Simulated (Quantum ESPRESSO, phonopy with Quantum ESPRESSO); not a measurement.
# Grüneisen parameters and expansion of AgBr (Fm-3m), part 7 of 8

Which modes of AgBr drive its thermal expansion?

Measurements to reproduce:
- volume expansion coefficient 102.3 1e-6/K near room temperature (given in “Descriptors for thermal expansion in solids”, 2017, arXiv:1701.03966)

Quantum ESPRESSO 7.5; DFT LDA, scalar-relativistic, plane waves, GBRV ultrasoft pseudopotentials.

So far. Step 16 (Phonons, V/V0 0.98): No mode is imaginary beyond numerical noise along the path. The highest zone-centre mode (no LO–TO term) moved by +7.5 % for a volume change of -2.0 %. Step 16 (Phonons, V/V0 0.98): The time given is that of the 2 pw.x runs on displaced cells behind this step.

The database entry behind the starting cell differs from later determinations by our own check (about 0.6 % short of the room-temperature cell), so it need not match the best structure at ambient conditions.

## Step 17: Ground state at this cell, V/V0 1.04

A tight ground state at this cell gives the energy of this member; its pressure is the stress at this cutoff, which can carry an offset from the finite basis.

This step: DFT LDA, scalar-relativistic, plane waves, GBRV ultrasoft pseudopotentials (Quantum ESPRESSO 7.5).

System of this step: AgBr. It takes space group Fm-3m (No. 225, cubic). The conventional cell has a = 5.641 Å, b = 5.641 Å, c = 5.641 Å, α = 90.00°, β = 90.00°, γ = 90.00°. Ag has 6 Br at 2.82 Å nearest. Nearest to Br lie 6 Ag at 2.82 Å. Farther neighbours and most contacts between anions are not listed.

scf.in reads:

```
 &control
    calculation='scf',
    prefix='x',
    outdir='./tmp',
    pseudo_dir='./pseudo',
    tprnfor=.true.,
    tstress=.true.,
 /
 &system
    ibrav=0,
    nat=2,
    ntyp=2,
    ecutwfc=40.0,
    ecutrho=240.0,
    occupations='fixed',
    nbnd=15,
 /
 &electrons
    conv_thr=1.0d-12,
    mixing_beta=0.7,
    electron_maxstep=100,
 /
ATOMIC_SPECIES
 Ag    107.8682  Ag.upf
 Br     79.9040  Br.upf
CELL_PARAMETERS angstrom
     0.000000000    2.820557748    2.820557748
     2.820557748    0.000000000    2.820557748
     2.820557748    2.820557748    0.000000000
ATOMIC_POSITIONS crystal
 Ag     0.000000000   0.000000000   0.000000000
 Br     0.500000000   0.500000000   0.500000000
K_POINTS automatic
 10 10 10 0 0 0
```

Launch:

```bash
$ OMP_NUM_THREADS=1 mpirun -n 8 pw.x -nk 8 -in scf.in > scf.out
```

Output:

```text
[banner, memory and clock lines left out]
Program PWSCF v.7.5

     Message from routine setup:
     using ibrav=0 with symmetry is DISCOURAGED, use correct ibrav instead

     G-vector sticks info

     bravais-lattice index     =            0
     lattice parameter (alat)  =       7.5379  a.u.
     unit-cell volume          =     302.8528 (a.u.)^3
     number of atoms/cell      =            2
     number of atomic types    =            2
     number of electrons       =        26.00
[...]
atom    2 type  2   force =     0.00000000    0.00000000    0.00000000

     Total force =     0.000000     Total SCF correction =     0.000000

     Computing stress (Cartesian axis) and pressure

          total   stress  (Ry/bohr**3)                   (kbar)     P=      -23.88
  -0.00016233   0.00000000   0.00000000          -23.88        0.00        0.00
  -0.00000000  -0.00016233   0.00000000           -0.00      -23.88        0.00
  -0.00000000   0.00000000  -0.00016233           -0.00        0.00      -23.88

     XML data file, charge density, pseudopotentials, collected wavefunctions
[key lines of the parts left out:]
!    total energy              =    -342.30014389 Ry
convergence has been achieved in  10 iterations
```

The job ended after 3.7 s (8 MPI ranks of AMD EPYC 7B13 (Zen 3), shared host).

The run ends at a pressure of -2.39 GPa.

## Step 18: Zone-centre response

In a polar crystal the Born charges and ε∞ give the long-range dipole term that a finite supercell misses. They are those of this k-mesh and were not tested on a denser one; where the gap is small they converge slowly, and the LO modes with them.

ph.in reads:

```
phonons
 &inputph
    prefix='x',
    outdir='./tmp',
    fildyn='x.dyn',
    tr2_ph=1.0d-18,
    epsil=.true.,
 /
0.000000000 0.000000000 0.000000000
```

scf.in is that of step 17.

Launch:

```bash
$ OMP_NUM_THREADS=1 mpirun -n 8 ph.x -nk 8 -in ph.in > ph.out
```

Output:

```text
[banner, memory and clock lines left out]
Program PHONON v.7.5

     ./tmp/x.save/

     IMPORTANT: XC functional enforced from input :
     Exchange-correlation= PZ
                           (   1   1   0   0   0   0   0)
     Any further DFT definition will be discarded
     Please, verify this is what you really want

     G-vector sticks info

     Check: negative core charge=   -0.000001
     Reading collected, re-writing distributed wavefunctions in ./tmp/

     Number and degeneracy of irreps per q-point
       N         xq(1)         xq(2)         xq(3)   N irreps
[...]
freq (    1) =      -0.191420 [THz] =      -6.385082 [cm-1]
     freq (    2) =      -0.191420 [THz] =      -6.385082 [cm-1]
     freq (    3) =      -0.191420 [THz] =      -6.385082 [cm-1]
     freq (    4) =       2.594225 [THz] =      86.534038 [cm-1]
     freq (    5) =       2.594225 [THz] =      86.534038 [cm-1]
     freq (    6) =       2.594225 [THz] =      86.534038 [cm-1]
 **************************************************************************

     Mode symmetry, O_h (m-3m)  point group:

     freq (   1-   3) =         -6.4  [cm-1]   --> T_1u G_15  G_4- I
     freq (   4-   6) =         86.5  [cm-1]   --> T_1u G_15  G_4- I
```

Run time: 59 s. Hardware: 8 MPI ranks; 7.8 min of CPU time.

The Born charges sum to zero within 0.0013 e; the rest is removed before use. Acoustic frequencies in this log differ from zero by the error of the sum rule, which ph.x does not impose.

## Step 19: Forces on a displaced cell

One atom (for the harmonic constants) or a pair of atoms (for the cubic ones) is moved by a few hundredths of an ångström; the forces on all atoms give a column of force constants. The threshold is tight because the forces are small.

System of this step: AgBr. Symmetry: Imm2, No. 44, orthorhombic system. The conventional cell has a = 7.978 Å, b = 11.282 Å, c = 7.978 Å, α = 90.00°, β = 90.00°, γ = 90.00°. Nearest to Ag lie 6 Br at 2.81 to 2.83 Å. Nearest to Ag lie 6 Br at 2.82 Å. Nearest to Br lie 6 Ag at 2.82 Å. Farther neighbours and most contacts between anions are not listed.

disp-00001.in reads:

```
 &control
    calculation='scf',
    prefix='x',
    outdir='./tmp',
    pseudo_dir='./pseudo',
    tprnfor=.true.,
    disk_io='none',
 /
 &system
    ibrav=0,
    nat=16,
    ntyp=2,
    ecutwfc=40.0,
    ecutrho=240.0,
    occupations='fixed',
    nbnd=106,
 /
 &electrons
    conv_thr=1.0d-11,
    mixing_beta=0.7,
    electron_maxstep=100,
 /
ATOMIC_SPECIES
 Ag    107.8682  Ag.upf
 Br     79.9040  Br.upf
CELL_PARAMETERS angstrom
     0.000000000    5.641115495    5.641115495
     5.641115495    0.000000000    5.641115495
     5.641115495    5.641115495    0.000000000
ATOMIC_POSITIONS crystal
 Ag     0.002506975   0.000000000   0.000000000
 Ag     0.500000000   0.000000000   0.000000000
 Ag     0.000000000   0.500000000   0.000000000
 Ag     0.500000000   0.500000000   0.000000000
 Ag     0.000000000   0.000000000   0.500000000
 Ag     0.500000000   0.000000000   0.500000000
 Ag     0.000000000   0.500000000   0.500000000
 Ag     0.500000000   0.500000000   0.500000000
 Br     0.250000000   0.250000000   0.250000000
 Br     0.750000000   0.250000000   0.250000000
 Br     0.250000000   0.750000000   0.250000000
 Br     0.750000000   0.750000000   0.250000000
 Br     0.250000000   0.250000000   0.750000000
 Br     0.750000000   0.250000000   0.750000000
 Br     0.250000000   0.750000000   0.750000000
 Br     0.750000000   0.750000000   0.750000000
K_POINTS automatic
 4 4 4 0 0 0
```

Launch:

```bash
$ OMP_NUM_THREADS=1 mpirun -n 4 pw.x -nk 4 -in disp-00001.in > disp-00001.out
```

Output:

```text
[banner, memory and clock lines left out]
Program PWSCF v.7.5

     Message from routine setup:
     using ibrav=0 with symmetry is DISCOURAGED, use correct ibrav instead

     G-vector sticks info

     bravais-lattice index     =            0
     lattice parameter (alat)  =      15.0757  a.u.
     unit-cell volume          =    2422.8223 (a.u.)^3
     number of atoms/cell      =           16
     number of atomic types    =            2
     number of electrons       =       208.00
[...]
atom    1 type  1   force =     0.00000000   -0.00113754   -0.00113754
     atom    2 type  1   force =     0.00000000    0.00025079    0.00025079
     atom    3 type  1   force =     0.00019365   -0.00000731    0.00005710
[...]
atom   15 type  2   force =    -0.00000260   -0.00005304   -0.00005304
     atom   16 type  2   force =     0.00000057   -0.00000653   -0.00000653

     Total force =     0.001974     Total SCF correction =     0.000008
     Message from routine punch:
     Nothing written, as per user request (disk_io='none')
[key lines of the parts left out:]
!    total energy              =   -2738.40095023 Ry
convergence has been achieved in  13 iterations
```

The job ended after 2.8 min (4 MPI ranks).

## Step 20: Lattice dynamics at this volume, V/V0 1.04

This step: DFT LDA, scalar-relativistic, plane waves, GBRV ultrasoft pseudopotentials (phonopy with Quantum ESPRESSO 4.10.0 / 7.5).

It took 2.8 min on 8 threads.

Phonopy, LO-TO term from ph.x's tensors. The phonon branches at the labelled points (cm⁻¹):

| point | branch 1 | branch 2 | branch 3 | branch 4 | branch 5 | branch 6 |
| --- | --- | --- | --- | --- | --- | --- |
| Γ | 0 | 0 | 0 | 87 | 87 | 125 |
| X | 33 | 33 | 51 | 111 | 111 | 136 |
| U | 34 | 48 | 64 | 96 | 116 | 126 |
| jump to K | 34 | 48 | 64 | 96 | 116 | 126 |
| Γ | 0 | 0 | 0 | 87 | 87 | 125 |
| L | 30 | 30 | 67 | 67 | 99 | 135 |
| W | 44 | 44 | 70 | 92 | 121 | 121 |
| X | 33 | 33 | 51 | 111 | 111 | 136 |

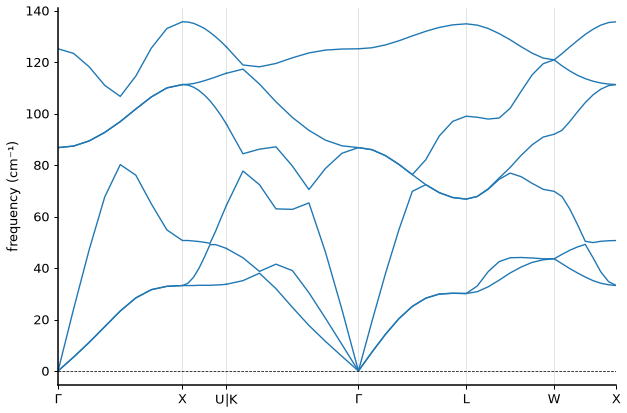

Phonon branches along the path.

No mode is imaginary beyond numerical noise along the path. The highest zone-centre mode (no LO–TO term) moved by -14.6 % for a volume change of +4.0 %.

The time given is that of the 2 pw.x runs on displaced cells behind this step.

## Step 21: Self-consistent run, V/V0 1.06

A tight ground state at this cell gives the energy of this member; its pressure is the stress at this cutoff, which can carry an offset from the finite basis.

This step: DFT LDA, scalar-relativistic, plane waves, GBRV ultrasoft pseudopotentials (Quantum ESPRESSO 7.5).

System of this step: AgBr. The structure is cubic, space group Fm-3m (No. 225). The conventional cell has a = 5.677 Å, b = 5.677 Å, c = 5.677 Å, α = 90.00°, β = 90.00°, γ = 90.00°. Nearest to Ag lie 6 Br at 2.84 Å. Nearest to Br lie 6 Ag at 2.84 Å. Farther neighbours and most contacts between anions are not listed.

scf.in, as its differences from that of step 18:

```diff
@@ -26,5 +26,5 @@
 CELL_PARAMETERS angstrom
-     0.000000000    2.820557748    2.820557748
-     2.820557748    0.000000000    2.820557748
-     2.820557748    2.820557748    0.000000000
+     0.000000000    2.838523568    2.838523568
+     2.838523568    0.000000000    2.838523568
+     2.838523568    2.838523568    0.000000000
 ATOMIC_POSITIONS crystal
```

Launch:

```bash
$ OMP_NUM_THREADS=1 mpirun -n 8 pw.x -nk 8 -in scf.in > scf.out
```

Output:

```text
[banner, memory and clock lines left out]
Program PWSCF v.7.5

     Message from routine setup:
     using ibrav=0 with symmetry is DISCOURAGED, use correct ibrav instead

     G-vector sticks info

     bravais-lattice index     =            0
     lattice parameter (alat)  =       7.5859  a.u.
     unit-cell volume          =     308.6769 (a.u.)^3
     number of atoms/cell      =            2
     number of atomic types    =            2
     number of electrons       =        26.00
[...]
atom    2 type  2   force =     0.00000000   -0.00000000   -0.00000000

     Total force =     0.000000     Total SCF correction =     0.000000

     Computing stress (Cartesian axis) and pressure

          total   stress  (Ry/bohr**3)                   (kbar)     P=      -33.61
  -0.00022845  -0.00000000  -0.00000000          -33.61       -0.00       -0.00
   0.00000000  -0.00022845  -0.00000000            0.00      -33.61       -0.00
  -0.00000000  -0.00000000  -0.00022845           -0.00       -0.00      -33.61

     XML data file, charge density, pseudopotentials, collected wavefunctions
[key lines of the parts left out:]
!    total energy              =    -342.29928600 Ry
convergence has been achieved in  10 iterations
```

Wall time 3.7 s (8 MPI ranks); 28 s of CPU time.

The run ends at a pressure of -3.36 GPa.

## Step 22: Zone-centre response

In a polar crystal the Born charges and ε∞ give the long-range dipole term that a finite supercell misses. They are those of this k-mesh and were not tested on a denser one; where the gap is small they converge slowly, and the LO modes with them.

ph.in is that of step 18.

scf.in is that of step 21.

Launch:

```bash
$ OMP_NUM_THREADS=1 mpirun -n 8 ph.x -nk 8 -in ph.in > ph.out
```

Output:

```text
[banner, memory and clock lines left out]
Program PHONON v.7.5

     ./tmp/x.save/

     IMPORTANT: XC functional enforced from input :
     Exchange-correlation= PZ
                           (   1   1   0   0   0   0   0)
     Any further DFT definition will be discarded
     Please, verify this is what you really want

     G-vector sticks info

     Check: negative core charge=   -0.000001
     Reading collected, re-writing distributed wavefunctions in ./tmp/

     Number and degeneracy of irreps per q-point
       N         xq(1)         xq(2)         xq(3)   N irreps
[...]
freq (    1) =      -0.231943 [THz] =      -7.736793 [cm-1]
     freq (    2) =      -0.231943 [THz] =      -7.736793 [cm-1]
     freq (    3) =      -0.231943 [THz] =      -7.736793 [cm-1]
     freq (    4) =       2.364578 [THz] =      78.873818 [cm-1]
     freq (    5) =       2.364578 [THz] =      78.873818 [cm-1]
     freq (    6) =       2.364578 [THz] =      78.873818 [cm-1]
 **************************************************************************

     Mode symmetry, O_h (m-3m)  point group:

     freq (   1-   3) =         -7.7  [cm-1]   --> T_1u G_15  G_4- I
     freq (   4-   6) =         78.9  [cm-1]   --> T_1u G_15  G_4- I
```

Elapsed: 59 s, on 8 MPI ranks.

The Born charges sum to zero within 0.0011 e; the rest is removed before use. Acoustic frequencies in this log differ from zero by the error of the sum rule, which ph.x does not impose.

## Step 23: A displaced supercell

One atom (for the harmonic constants) or a pair of atoms (for the cubic ones) is moved by a few hundredths of an ångström; the forces on all atoms give a column of force constants. The threshold is tight because the forces are small.

System of this step: AgBr. It takes space group Imm2 (No. 44, orthorhombic). Conventional cell: a = 8.029 Å, b = 11.354 Å, c = 8.029 Å, α = 90.00°, β = 90.00°, γ = 90.00°. Ag has 6 Br at 2.82 to 2.85 Å nearest. Ag has 6 Br at 2.84 Å nearest. Nearest to Ag lie 6 Br at 2.84 Å. Nearest to Br lie 6 Ag at 2.84 Å. Farther neighbours and most contacts between anions are not listed.

disp-00001.in, as its differences from that of step 19:

```diff
@@ -26,7 +26,7 @@
 CELL_PARAMETERS angstrom
-     0.000000000    5.641115495    5.641115495
-     5.641115495    0.000000000    5.641115495
-     5.641115495    5.641115495    0.000000000
+     0.000000000    5.677047136    5.677047136
+     5.677047136    0.000000000    5.677047136
+     5.677047136    5.677047136    0.000000000
 ATOMIC_POSITIONS crystal
- Ag     0.002506975   0.000000000   0.000000000
+ Ag     0.002491108   0.000000000   0.000000000
  Ag     0.500000000   0.000000000   0.000000000
```

Launch:

```bash
$ OMP_NUM_THREADS=1 mpirun -n 4 pw.x -nk 4 -in disp-00001.in > disp-00001.out
```

Output:

```text
[banner, memory and clock lines left out]
Program PWSCF v.7.5

     Message from routine setup:
     using ibrav=0 with symmetry is DISCOURAGED, use correct ibrav instead

     G-vector sticks info

     bravais-lattice index     =            0
     lattice parameter (alat)  =      15.1718  a.u.
     unit-cell volume          =    2469.4151 (a.u.)^3
     number of atoms/cell      =           16
     number of atomic types    =            2
     number of electrons       =       208.00
[...]
atom    1 type  1   force =     0.00000000   -0.00100419   -0.00100419
     atom    2 type  1   force =     0.00000000    0.00024040    0.00024040
     atom    3 type  1   force =     0.00018864   -0.00000646    0.00005175
[...]
atom   15 type  2   force =    -0.00000223   -0.00004189   -0.00004189
     atom   16 type  2   force =     0.00000045   -0.00000603   -0.00000603

     Total force =     0.001739     Total SCF correction =     0.000003
     Message from routine punch:
     Nothing written, as per user request (disk_io='none')
[key lines of the parts left out:]
!    total energy              =   -2738.39414413 Ry
convergence has been achieved in  14 iterations
```

Elapsed: 3 min, on 4 MPI ranks; 12 min of CPU time.

## Step 24: Lattice dynamics at this volume, V/V0 1.06

This step: DFT LDA, scalar-relativistic, plane waves, GBRV ultrasoft pseudopotentials (phonopy with Quantum ESPRESSO 4.10.0 / 7.5).

The job ended after 3 min (8 threads; 23 min of CPU time).

Phonopy, LO-TO term from ph.x's tensors. Phonon branches along the path, in cm⁻¹:

| point | branch 1 | branch 2 | branch 3 | branch 4 | branch 5 | branch 6 |
| --- | --- | --- | --- | --- | --- | --- |
| Γ | 0 | 0 | 0 | 79 | 79 | 120 |
| X | 34 | 34 | 50 | 104 | 104 | 128 |
| U | 33 | 48 | 62 | 88 | 109 | 118 |
| jump to K | 33 | 48 | 62 | 88 | 109 | 118 |
| Γ | 0 | 0 | 0 | 79 | 79 | 120 |
| L | 16 | 16 | 62 | 62 | 95 | 130 |
| W | 44 | 44 | 65 | 87 | 113 | 113 |
| X | 34 | 34 | 50 | 104 | 104 | 128 |

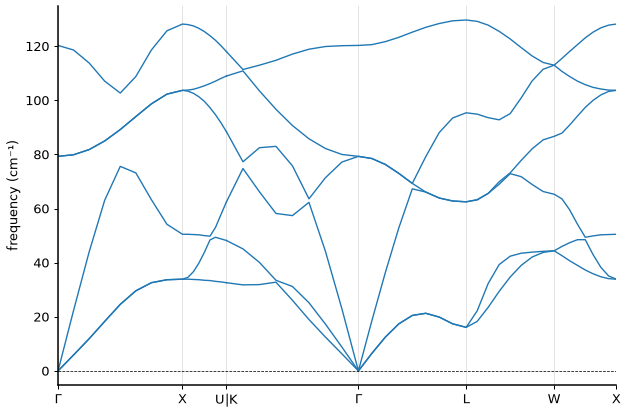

Phonon branches along the path.

No mode is imaginary beyond numerical noise along the path. The highest zone-centre mode (no LO–TO term) moved by -22.0 % for a volume change of +6.0 %.

The time given is that of the 2 pw.x runs on displaced cells behind this step.

## Step 25: Self-consistent run, V/V0 1.085

A tight ground state at this cell gives the energy of this member; its pressure is the stress at this cutoff, which can carry an offset from the finite basis.

This step: DFT LDA, scalar-relativistic, plane waves, GBRV ultrasoft pseudopotentials (Quantum ESPRESSO 7.5).

System of this step: AgBr. It takes space group Fm-3m (No. 225, cubic). Conventional cell: a = 5.721 Å, b = 5.721 Å, c = 5.721 Å, α = 90.00°, β = 90.00°, γ = 90.00°. Nearest to Ag lie 6 Br at 2.86 Å. Nearest to Br lie 6 Ag at 2.86 Å. Farther neighbours and most contacts between anions are not listed.

scf.in, as its differences from that of step 22:

```diff
@@ -26,5 +26,5 @@
 CELL_PARAMETERS angstrom
-     0.000000000    2.838523568    2.838523568
-     2.838523568    0.000000000    2.838523568
-     2.838523568    2.838523568    0.000000000
+     0.000000000    2.860665832    2.860665832
+     2.860665832    0.000000000    2.860665832
+     2.860665832    2.860665832    0.000000000
 ATOMIC_POSITIONS crystal
```

Launch:

```bash
$ OMP_NUM_THREADS=1 mpirun -n 8 pw.x -nk 8 -in scf.in > scf.out
```

Output:

```text
[banner, memory and clock lines left out]
Program PWSCF v.7.5

     Message from routine setup:
     using ibrav=0 with symmetry is DISCOURAGED, use correct ibrav instead

     G-vector sticks info

     bravais-lattice index     =            0
     lattice parameter (alat)  =       7.6451  a.u.
     unit-cell volume          =     315.9570 (a.u.)^3
     number of atoms/cell      =            2
     number of atomic types    =            2
     number of electrons       =        26.00
[...]
atom    2 type  2   force =     0.00000000    0.00000000    0.00000000

     Total force =     0.000000     Total SCF correction =     0.000000

     Computing stress (Cartesian axis) and pressure

          total   stress  (Ry/bohr**3)                   (kbar)     P=      -44.14
  -0.00030005  -0.00000000  -0.00000000          -44.14       -0.00       -0.00
  -0.00000000  -0.00030005  -0.00000000           -0.00      -44.14       -0.00
  -0.00000000  -0.00000000  -0.00030005           -0.00       -0.00      -44.14

     XML data file, charge density, pseudopotentials, collected wavefunctions
[key lines of the parts left out:]
!    total energy              =    -342.29771316 Ry
convergence has been achieved in  10 iterations
```

Run time: 3.7 s. Hardware: 8 MPI ranks; 27 s of CPU time.

The run ends at a pressure of -4.41 GPa.

## Step 26: Zone-centre response

In a polar crystal the Born charges and ε∞ give the long-range dipole term that a finite supercell misses. They are those of this k-mesh and were not tested on a denser one; where the gap is small they converge slowly, and the LO modes with them.

ph.in is that of step 22.

scf.in is that of step 25.

Launch:

```bash
$ OMP_NUM_THREADS=1 mpirun -n 8 ph.x -nk 8 -in ph.in > ph.out
```

Output:

```text
[banner, memory and clock lines left out]
Program PHONON v.7.5

     ./tmp/x.save/

     IMPORTANT: XC functional enforced from input :
     Exchange-correlation= PZ
                           (   1   1   0   0   0   0   0)
     Any further DFT definition will be discarded
     Please, verify this is what you really want

     G-vector sticks info

     Check: negative core charge=   -0.000001
     Reading collected, re-writing distributed wavefunctions in ./tmp/

     Number and degeneracy of irreps per q-point
       N         xq(1)         xq(2)         xq(3)   N irreps
[...]
freq (    1) =      -0.121037 [THz] =      -4.037353 [cm-1]
     freq (    2) =      -0.121037 [THz] =      -4.037353 [cm-1]
     freq (    3) =      -0.121037 [THz] =      -4.037353 [cm-1]
     freq (    4) =       2.077759 [THz] =      69.306573 [cm-1]
     freq (    5) =       2.077759 [THz] =      69.306573 [cm-1]
     freq (    6) =       2.077759 [THz] =      69.306573 [cm-1]
 **************************************************************************

     Mode symmetry, O_h (m-3m)  point group:

     freq (   1-   3) =         -4.0  [cm-1]   --> T_1u G_15  G_4- I
     freq (   4-   6) =         69.3  [cm-1]   --> T_1u G_15  G_4- I
```

Run time: 60 s. Hardware: 8 MPI ranks.

The Born charges sum to zero within 9.0e-4 e; the rest is removed before use. Acoustic frequencies in this log differ from zero by the error of the sum rule, which ph.x does not impose.

(Part 7 of 8 ends here.)

[Logs are printed without paths, hosts, clocks, repeated set-up lines and the standing remarks that a program may print on its own settings, such as how far it seeks lower states.]

[Hosts, paths, dates, database ids (printed as entryN), source tags and the programs' standing remarks are cut or masked in the printed files.]

[A step with changed settings may run another functional than the one named; its input shows which.]

[Of the runs on displaced cells, only some may be shown.]
